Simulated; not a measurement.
# The crystal structure of YTl

YTl, cubic, space group Pm3̄m (No. 221); a = 3.736 Å. The picture shows the structure after relaxing cell and atoms with PBEsol.

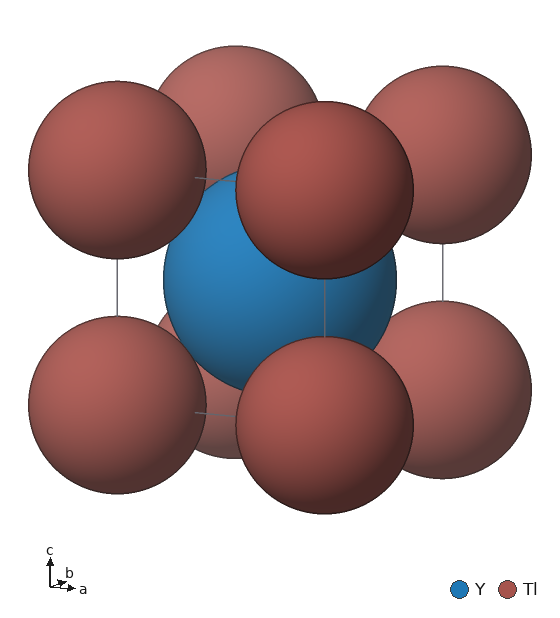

Balls are drawn so that nearest neighbours touch.

Around each Y lie eight Tl and six Y, eight at 3.24 Å and six at 3.74 Å. Each Tl has eight Y neighbours, 3.24 Å away, at the corners of a regular cube.

The conventional cell holds 1 formula unit in 52.1 Å³, which makes a density of 9.34 g/cm³.

Cost of the run (cell relaxation, PBEsol, YTl, 2 atoms, k-mesh 12×12×12, cutoff 420 eV): 4 s of wall time on 4 threads of Arm Neoverse V2, shared host.
